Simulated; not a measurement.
**C₂H₆F₂Si: molecular dynamics (part 1 of 2)**

C₂H₆F₂Si, computed with RKS r2SCAN/def2-SVP.

The geometry comes from this level: PBE0-D4/def2-TZVP. Figures and captions count atoms from 1; the log counts them from 0 in places.

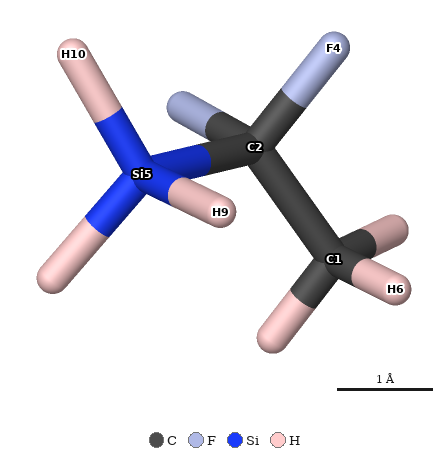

The input geometry (stick view, seen at a tilt; atoms are numbered from 1 in the order of the input).

**Input**
```yaml
crystal:
  periodic: [false, false, false]
  atoms:
    - {symbol: C, position_ang: [-0.477459, -1.245817, 0.554161]}
    - {symbol: C, position_ang: [0.353536, -0.399764, -0.367398]}
    - {symbol: F, position_ang: [0.064652, -0.747844, -1.666656]}
    - {symbol: F, position_ang: [1.679483, -0.715677, -0.180998]}
    - {symbol: Si, position_ang: [0.160608, 1.508368, -0.198996]}
    - {symbol: H, position_ang: [-0.230987, -1.023924, 1.593366]}
    - {symbol: H, position_ang: [-0.272453, -2.300030, 0.354335]}
    - {symbol: H, position_ang: [-1.538073, -1.050128, 0.390646]}
    - {symbol: H, position_ang: [0.530274, 1.895867, 1.185426]}
    - {symbol: H, position_ang: [1.053616, 2.161734, -1.183959]}
    - {symbol: H, position_ang: [-1.257796, 1.860214, -0.459327]}
basis:
  gaussian: {orbitals: def2-SVP}
hamiltonian: {xc: {name: r2SCAN}}
md: {timestep: 1 fs, n_steps: 30, ensemble: nvt_nose_hoover, temperature: 300, initial_velocities: maxwell_boltzmann, seed: 52}
```

Run as:
```bash
dft run in.yaml --threads 4 --pin off --events-out ev --progress --plain --max-ram 10444MiB
```

**Output**
```
Functional definition: r2SCAN
  name "r2SCAN"
  cite "Furness, Kaplan, Ning, Perdew & Sun, J. Phys. Chem. Lett. 11, 8208 (2020) doi:10.1021/acs.jpclett.0c02405"
  cite "Furness, Kaplan, Ning, Perdew & Sun, J. Phys. Chem. Lett. 11, 9248 (2020) doi:10.1021/acs.jpclett.0c03077"
  parent r2scan
  parameter k0 = 0.174
  parameter k1 = 0.065
  parameter a1 = 4.9479
  exchange = r2scan_x(k0 = k0, k1 = k1, a1 = a1)
  correlation = r2scan_c
1156 factors; their error is unknown
mean field evaluation 1: about -15465.9877 eV, gradient 4.5e1 eV
mean field evaluation 2: about -15464.4905 eV, gradient 5.0e1 eV
mean field evaluation 4: about -15470.3715 eV, gradient 1.4e0 eV
mean field evaluation 8: about -15470.2972 eV, gradient 4.3e-2 eV
mean field evaluation 16: about -15470.2972 eV, gradient 4.8e-5 eV
mean field -15470.29719407 eV, -568.5229357381 hartree, gradient 4.8e-5 eV, S^2 0.000000; 0 other end points of the search recorded, 0 dependent functions left out
the calculation of the forces begins
reference -15470.29720326 eV, -568.5229360757 hartree; 25, 25 occupied and 79, 79 virtual orbitals, 1156 factors
md step     0: t =     0.00 fs  T =   300.0 K  F+E_penalty+E_count = -15470.29719407 eV  E_kin = 0.349002 eV  conserved = -15469.94819208 eV  (26 SCF iters)
these checks for a lower state are left out or cut short: starts, cluster_reference, orbital_swaps, neighbouring_geometries, increment
1156 factors; their error is unknown
mean field -15470.27089679 eV, -568.5219693306 hartree, gradient 1.4e-5 eV, S^2 0.000000; 0 other end points of the search recorded, 0 dependent functions left out
the calculation of the forces begins
reference -15470.27090598 eV, -568.5219696685 hartree; 25, 25 occupied and 79, 79 virtual orbitals, 1156 factors
md step     1: t =     1.00 fs  T =   278.7 K  F+E_penalty+E_count = -15470.27089679 eV  E_kin = 0.324264 eV  conserved = -15469.94663329 eV  (30 SCF iters)
[... from here on the SCF iterations and repeated set-up lines of each step are left out, up to the last step ...]
md step     2: t =     2.00 fs  T =   243.5 K  F+E_penalty+E_count = -15470.22780749 eV  E_kin = 0.283237 eV  conserved = -15469.94457578 eV  (30 SCF iters)
md step     3: t =     3.00 fs  T =   217.1 K  F+E_penalty+E_count = -15470.19746243 eV  E_kin = 0.252544 eV  conserved = -15469.94493854 eV  (29 SCF iters)
md step     4: t =     4.00 fs  T =   197.3 K  F+E_penalty+E_count = -15470.17590469 eV  E_kin = 0.229564 eV  conserved = -15469.94638687 eV  (30 SCF iters)
md step     5: t =     5.00 fs  T =   168.7 K  F+E_penalty+E_count = -15470.14252161 eV  E_kin = 0.196257 eV  conserved = -15469.94634775 eV  (30 SCF iters)
md step     6: t =     6.00 fs  T =   130.5 K  F+E_penalty+E_count = -15470.09663021 eV  E_kin = 0.151777 eV  conserved = -15469.94498311 eV  (30 SCF iters)
md step     7: t =     7.00 fs  T =    98.6 K  F+E_penalty+E_count = -15470.05814394 eV  E_kin = 0.114675 eV  conserved = -15469.94364808 eV  (30 SCF iters)
md step     8: t =     8.00 fs  T =    89.7 K  F+E_penalty+E_count = -15470.04747717 eV  E_kin = 0.104320 eV  conserved = -15469.94339235 eV  (30 SCF iters)
md step     9: t =     9.00 fs  T =   106.5 K  F+E_penalty+E_count = -15470.06822914 eV  E_kin = 0.123878 eV  conserved = -15469.94466058 eV  (30 SCF iters)
md step    10: t =    10.00 fs  T =   133.2 K  F+E_penalty+E_count = -15470.10107523 eV  E_kin = 0.154997 eV  conserved = -15469.94649673 eV  (30 SCF iters)
md step    11: t =    11.00 fs  T =   149.1 K  F+E_penalty+E_count = -15470.11963189 eV  E_kin = 0.173484 eV  conserved = -15469.94671404 eV  (30 SCF iters)
md step    12: t =    12.00 fs  T =   152.8 K  F+E_penalty+E_count = -15470.12187174 eV  E_kin = 0.177731 eV  conserved = -15469.94488133 eV  (30 SCF iters)
md step    13: t =    13.00 fs  T =   163.8 K  F+E_penalty+E_count = -15470.13373342 eV  E_kin = 0.190607 eV  conserved = -15469.94406867 eV  (30 SCF iters)
md step    14: t =    14.00 fs  T =   190.7 K  F+E_penalty+E_count = -15470.16637764 eV  E_kin = 0.221827 eV  conserved = -15469.94573682 eV  (30 SCF iters)
md step    15: t =    15.00 fs  T =   215.4 K  F+E_penalty+E_count = -15470.19627108 eV  E_kin = 0.250613 eV  conserved = -15469.94714194 eV  (29 SCF iters)
md step    16: t =    16.00 fs  T =   220.8 K  F+E_penalty+E_count = -15470.20166759 eV  E_kin = 0.256832 eV  conserved = -15469.94665433 eV  (30 SCF iters)
md step    17: t =    17.00 fs  T =   210.6 K  F+E_penalty+E_count = -15470.18812124 eV  E_kin = 0.245034 eV  conserved = -15469.94525163 eV  (28 SCF iters)
md step    18: t =    18.00 fs  T =   201.6 K  F+E_penalty+E_count = -15470.17634479 eV  E_kin = 0.234499 eV  conserved = -15469.94435441 eV  (30 SCF iters)
md step    19: t =    19.00 fs  T =   204.5 K  F+E_penalty+E_count = -15470.17990512 eV  E_kin = 0.237907 eV  conserved = -15469.94486187 eV  (29 SCF iters)
md step    20: t =    20.00 fs  T =   213.0 K  F+E_penalty+E_count = -15470.19105149 eV  E_kin = 0.247797 eV  conserved = -15469.94649976 eV  (30 SCF iters)
md step    21: t =    21.00 fs  T =   208.1 K  F+E_penalty+E_count = -15470.18594340 eV  E_kin = 0.242141 eV  conserved = -15469.94744715 eV  (30 SCF iters)
md step    22: t =    22.00 fs  T =   180.8 K  F+E_penalty+E_count = -15470.15233320 eV  E_kin = 0.210340 eV  conserved = -15469.94602179 eV  (30 SCF iters)
md step    23: t =    23.00 fs  T =   148.5 K  F+E_penalty+E_count = -15470.11213264 eV  E_kin = 0.172712 eV  conserved = -15469.94379063 eV  (29 SCF iters)
md step    24: t =    24.00 fs  T =   135.4 K  F+E_penalty+E_count = -15470.09697545 eV  E_kin = 0.157463 eV  conserved = -15469.94419398 eV  (30 SCF iters)
md step    25: t =    25.00 fs  T =   137.7 K  F+E_penalty+E_count = -15470.10157575 eV  E_kin = 0.160226 eV  conserved = -15469.94634813 eV  (30 SCF iters)
md step    26: t =    26.00 fs  T =   132.0 K  F+E_penalty+E_count = -15470.09508668 eV  E_kin = 0.153525 eV  conserved = -15469.94689162 eV  (30 SCF iters)
md step    27: t =    27.00 fs  T =   110.1 K  F+E_penalty+E_count = -15470.06794606 eV  E_kin = 0.128113 eV  conserved = -15469.94547677 eV  (30 SCF iters)
md step    28: t =    28.00 fs  T =    87.9 K  F+E_penalty+E_count = -15470.04014636 eV  E_kin = 0.102247 eV  conserved = -15469.94381434 eV  (29 SCF iters)
md step    29: t =    29.00 fs  T =    85.5 K  F+E_penalty+E_count = -15470.03665860 eV  E_kin = 0.099433 eV  conserved = -15469.94339412 eV  (29 SCF iters)
these checks for a lower state are left out or cut short: starts, cluster_reference, orbital_swaps, neighbouring_geometries, increment
1156 factors; their error is unknown
mean field -15470.06372471 eV, -568.5143558972 hartree, gradient 1.4e-5 eV, S^2 0.000000; 0 other end points of the search recorded, 0 dependent functions left out
the calculation of the forces begins
reference -15470.06373389 eV, -568.5143562346 hartree; 25, 25 occupied and 79, 79 virtual orbitals, 1156 factors
1156 factors; their error is unknown
mean field evaluation 256: about -15470.0637 eV, gradient 4.1e-3 eV
mean field -15470.06372471 eV, -568.5143558972 hartree, gradient 1.7e-5 eV, S^2 0.000000; 1 other end points of the search recorded, 0 dependent functions left out
the calculation of the forces begins
reference -15470.06373389 eV, -568.5143562346 hartree; 25, 25 occupied and 79, 79 virtual orbitals, 1156 factors
md step    30: t =    30.00 fs  T =   107.9 K  F+E_penalty+E_count = -15470.06372471 eV  E_kin = 0.125534 eV  conserved = -15469.94465864 eV  (28 SCF iters)
```

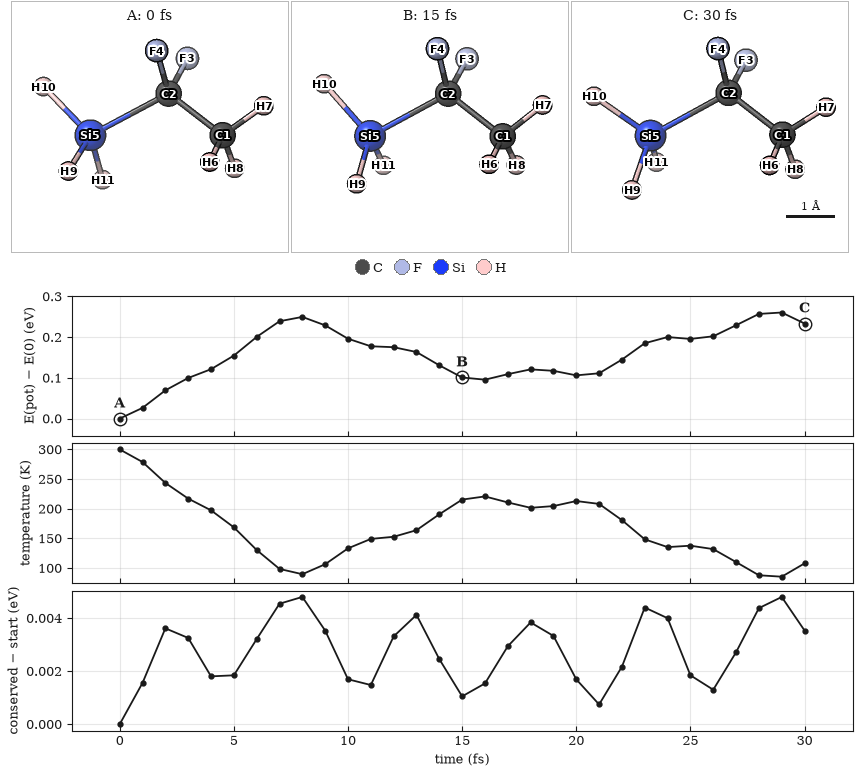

Frames of the molecular dynamics (ball-and-stick, seen at a tilt) above the curves, on which the letters mark them. The trajectory kept here has 31 frames over 30 fs. The temperature starts at 300 K, ranges from 85 to 300 K and averages 162 K over the second half. The potential energy ends 0.233 eV above its first value. The conserved quantity stays within 0.0048 eV. After an unweighted best fit of the last frame on the first, the root-mean-square displacement is 0.25 Å, and H10 has moved furthest (0.47 Å).

```
Total energy: -15470.06373389 eV, -568.5143562346 hartree
Atom 0 at    -0.449094    -1.247971     0.567575 Å, force    -0.578232    -1.057258     0.476100 eV/Å
Atom 1 at     0.383991    -0.413869    -0.352118 Å, force    -0.183984     0.272472     0.148516 eV/Å
Atom 2 at     0.032436    -0.713248    -1.641461 Å, force     0.030567    -0.198049    -0.594443 eV/Å
Atom 3 at     1.704224    -0.759693    -0.216560 Å, force     0.047794     0.085101     0.099798 eV/Å
Atom 4 at     0.143497     1.511041    -0.214621 Å, force     0.162541     0.347755     0.583917 eV/Å
Atom 5 at    -0.287175    -0.979766     1.608340 Å, force     0.464895     0.126836     0.470856 eV/Å
Atom 6 at    -0.235928    -2.359777     0.475741 Å, force    -0.168878     1.075637    -0.213255 eV/Å
Atom 7 at    -1.533571    -1.055279     0.444021 Å, force     0.257336    -0.146043    -0.425327 eV/Å
Atom 8 at     0.031014     2.053039     1.162443 Å, force    -0.181328    -0.375581     0.435902 eV/Å
Atom 9 at     1.335149     2.268933    -0.632311 Å, force     0.258227    -0.070881    -0.655414 eV/Å
Atom 10 at    -1.108157     1.913389    -0.888913 Å, force    -0.108939    -0.059989    -0.326650 eV/Å
Dipole moment:    -0.261792     0.016143     0.267597 e Å
```

**Trajectory as extended XYZ (Å, eV, eV/Å), 31 frames, from step=0 to step=30**
```
11
Properties=species:S:1:pos:R:3:forces:R:3 step=0 time_fs=0.0 energy=-15470.29719 temperature=300.0
C    -0.4775   -1.2458    0.5542    0.0625   0.1232  -0.0707
C     0.3535   -0.3998   -0.3674   -0.0301   0.0304   0.0321
F     0.0647   -0.7478   -1.6667   -0.1101  -0.0143  -0.2189
F     1.6795   -0.7157   -0.1810    0.2275  -0.0076   0.0918
Si    0.1606    1.5084   -0.1990    0.0232  -0.0777  -0.0236
H    -0.2310   -1.0239    1.5934    0.0651   0.0396   0.2953
H    -0.2725   -2.3000    0.3543    0.0750  -0.2827  -0.0754
H    -1.5381   -1.0501    0.3906   -0.3004   0.0323  -0.0410
H     0.5303    1.8959    1.1854    0.0396   0.0537   0.1207
H     1.0536    2.1617   -1.1840    0.0724   0.0528  -0.0799
H    -1.2578    1.8602   -0.4593   -0.1247   0.0505  -0.0305
11
Properties=species:S:1:pos:R:3:forces:R:3 step=1 time_fs=1.0 energy=-15470.27090 temperature=278.7
C    -0.4767   -1.2480    0.5533    0.0814   1.0110   0.6141
C     0.3575   -0.3942   -0.3669   -0.1867  -0.2200   0.0840
F     0.0637   -0.7477   -1.6670   -0.0863   0.0432  -0.1486
F     1.6802   -0.7181   -0.1834    0.2670   0.0205   0.0976
Si    0.1608    1.5100   -0.1976   -0.1695  -0.2207  -0.0892
H    -0.2528   -1.0291    1.6123    0.1070   0.0085  -0.1531
H    -0.2766   -2.2836    0.3708    0.2376  -1.0517  -0.2780
H    -1.5353   -1.0513    0.4074   -0.4461   0.0546  -0.1881
H     0.4977    1.8748    1.1987    0.0801   0.1351   0.1208
H     1.0468    2.1378   -1.1949    0.2047   0.1694  -0.0870
H    -1.2550    1.8518   -0.4970   -0.0892   0.0503   0.0275
11
Properties=species:S:1:pos:R:3:forces:R:3 step=2 time_fs=2.0 energy=-15470.22781 temperature=243.5
C    -0.4758   -1.2494    0.5530   -0.0079   1.5365   1.1172
C     0.3612   -0.3889   -0.3663   -0.3283  -0.4710   0.1190
F     0.0628   -0.7475   -1.6674   -0.0612   0.1019  -0.0728
F     1.6811   -0.7205   -0.1857    0.2963   0.0510   0.1028
Si    0.1610    1.5116   -0.1963   -0.3474  -0.3143  -0.1506
H    -0.2735   -1.0342    1.6297    0.1681  -0.0096  -0.5260
H    -0.2786   -2.2772    0.3846    0.3237  -1.4451  -0.3964
H    -1.5369   -1.0520    0.4224   -0.4313   0.0453  -0.3018
H     0.4659    1.8550    1.2130    0.1079   0.2011   0.0783
H     1.0420    2.1154   -1.2066    0.3044   0.2607  -0.0646
H    -1.2531    1.8438   -0.5344   -0.0243   0.0435   0.0948
11
Properties=species:S:1:pos:R:3:forces:R:3 step=3 time_fs=3.0 energy=-15470.19746 temperature=217.1
C    -0.4749   -1.2496    0.5535   -0.1531   1.4209   1.3141
C     0.3647   -0.3839   -0.3656   -0.4483  -0.7121   0.1340
F     0.0618   -0.7473   -1.6679   -0.0363   0.1603   0.0078
F     1.6821   -0.7228   -0.1879    0.3129   0.0832   0.1085
Si    0.1611    1.5131   -0.1950   -0.4848  -0.3585  -0.2197
H    -0.2927   -1.0394    1.6422    0.2523   0.0000  -0.7268
H    -0.2774   -2.2847    0.3946    0.2832  -1.2053  -0.3998
H    -1.5425   -1.0523    0.4345   -0.2641   0.0057  -0.3819
H     0.4351    1.8371    1.2282    0.1258   0.2519  -0.0023
H     1.0401    2.0956   -1.2190    0.3584   0.3194  -0.0013
H    -1.2515    1.8363   -0.5709    0.0542   0.0347   0.1673
11
Properties=species:S:1:pos:R:3:forces:R:3 step=4 time_fs=4.0 energy=-15470.17591 temperature=197.3
C    -0.4742   -1.2486    0.5551   -0.3057   0.7860   1.2087
C     0.3679   -0.3795   -0.3648   -0.5440  -0.9329   0.1315
F     0.0608   -0.7470   -1.6683   -0.0130   0.2156   0.0911
F     1.6833   -0.7252   -0.1901    0.3154   0.1156   0.1152
Si    0.1610    1.5145   -0.1938   -0.5657  -0.3636  -0.3044
H    -0.3094   -1.0447    1.6476    0.3503   0.0391  -0.7214
H    -0.2735   -2.3037    0.4007    0.1446  -0.4734  -0.3221
H    -1.5507   -1.0525    0.4429   -0.0123  -0.0491  -0.4335
H     0.4056    1.8217    1.2433    0.1377   0.2896  -0.1071
H     1.0416    2.0788   -1.2313    0.3641   0.3454   0.1031
H    -1.2493    1.8291   -0.6058    0.1286   0.0277   0.2389
11
Properties=species:S:1:pos:R:3:forces:R:3 step=5 time_fs=5.0 energy=-15470.14252 temperature=168.7
C    -0.4737   -1.2469    0.5577   -0.4391   0.0041   0.8684
C     0.3706   -0.3759   -0.3639   -0.6152  -1.1240   0.1182
F     0.0597   -0.7466   -1.6687    0.0076   0.2645   0.1731
F     1.6847   -0.7274   -0.1923    0.3035   0.1464   0.1228
Si    0.1607    1.5157   -0.1927   -0.5863  -0.3463  -0.4047
H    -0.3228   -1.0495    1.6462    0.4485   0.1024  -0.5185
H    -0.2682   -2.3272    0.4038   -0.0163   0.3643  -0.2216
H    -1.5590   -1.0532    0.4472    0.2371  -0.0999  -0.4601
H     0.3773    1.8090    1.2574    0.1474   0.3173  -0.2175
H     1.0466    2.0653   -1.2427    0.3291   0.3452   0.2371
H    -1.2458    1.8221   -0.6385    0.1837   0.0259   0.3026
11
Properties=species:S:1:pos:R:3:forces:R:3 step=6 time_fs=6.0 energy=-15470.09663 temperature=130.5
C    -0.4735   -1.2453    0.5610   -0.5247  -0.6282   0.3780
C     0.3728   -0.3732   -0.3628   -0.6629  -1.2754   0.1015
F     0.0587   -0.7461   -1.6690    0.0243   0.3037   0.2490
F     1.6862   -0.7296   -0.1944    0.2782   0.1735   0.1312
Si    0.1602    1.5169   -0.1918   -0.5522  -0.3250  -0.5133
H    -0.3319   -1.0534    1.6398    0.5318   0.1793  -0.1665
H    -0.2631   -2.3473    0.4048   -0.1405   1.0057  -0.1366
H    -1.5650   -1.0548    0.4471    0.4127  -0.1310  -0.4622
H     0.3505    1.7994    1.2694    0.1572   0.3378  -0.3142
H     1.0547    2.0551   -1.2519    0.2678   0.3285   0.3812
H    -1.2407    1.8155   -0.6682    0.2083   0.0310   0.3519
11
Properties=species:S:1:pos:R:3:forces:R:3 step=7 time_fs=7.0 energy=-15470.05814 temperature=98.6
C    -0.4738   -1.2442    0.5645   -0.5302  -0.9814  -0.1462
C     0.3745   -0.3714   -0.3618   -0.6868  -1.3765   0.0864
F     0.0577   -0.7454   -1.6692    0.0361   0.3300   0.3140
F     1.6879   -0.7317   -0.1964    0.2409   0.1950   0.1399
Si    0.1595    1.5179   -0.1910   -0.4743  -0.3150  -0.6188
H    -0.3359   -1.0555    1.6318    0.5832   0.2535   0.2327
H    -0.2593   -2.3577    0.4045   -0.2032   1.3268  -0.0816
H    -1.5671   -1.0577    0.4425    0.4732  -0.1340  -0.4398
H     0.3251    1.7930    1.2784    0.1681   0.3531  -0.3820
H     1.0654    2.0481   -1.2573    0.1965   0.3050   0.5139
H    -1.2335    1.8091   -0.6945    0.1965   0.0435   0.3814
11
Properties=species:S:1:pos:R:3:forces:R:3 step=8 time_fs=8.0 energy=-15470.04748 temperature=89.7
C    -0.4745   -1.2439    0.5680   -0.4349  -1.0121  -0.5461
C     0.3756   -0.3708   -0.3606   -0.6861  -1.4189   0.0748
F     0.0567   -0.7446   -1.6693    0.0426   0.3416   0.3644
F     1.6896   -0.7338   -0.1983    0.1932   0.2094   0.1488
Si    0.1587    1.5188   -0.1904   -0.3655  -0.3259  -0.7098
H    -0.3343   -1.0552    1.6260    0.5839   0.3014   0.5289
H    -0.2574   -2.3554    0.4033   -0.1979   1.3018  -0.0611
H    -1.5646   -1.0619    0.4338    0.4075  -0.1069  -0.3942
H     0.3014    1.7899    1.2838    0.1800   0.3644  -0.4108
H     1.0780    2.0440   -1.2579    0.1295   0.2822   0.6174
H    -1.2244    1.8031   -0.7173    0.1475   0.0630   0.3878
11
Properties=species:S:1:pos:R:3:forces:R:3 step=9 time_fs=9.0 energy=-15470.06823 temperature=106.5
C    -0.4755   -1.2443    0.5710   -0.2453  -0.6976  -0.6765
C     0.3762   -0.3714   -0.3594   -0.6603  -1.3981   0.0656
F     0.0558   -0.7435   -1.6691    0.0438   0.3380   0.3980
F     1.6915   -0.7357   -0.2002    0.1370   0.2162   0.1576
Si    0.1577    1.5196   -0.1901   -0.2395  -0.3616  -0.7776
H    -0.3271   -1.0520    1.6253    0.5187   0.2996   0.5873
H    -0.2575   -2.3407    0.4016   -0.1222   0.9318  -0.0790
H    -1.5583   -1.0671    0.4213    0.2325  -0.0535  -0.3289
H     0.2794    1.7904    1.2852    0.1917   0.3722  -0.3962
H     1.0919    2.0426   -1.2525    0.0771   0.2650   0.6795
H    -1.2140    1.7977   -0.7363    0.0663   0.0879   0.3702
```

The run behind this (11 atoms in its input) took 54 s of wall time on 4 threads of Arm Neoverse V1. The host was shared with other jobs. The program was a development build.
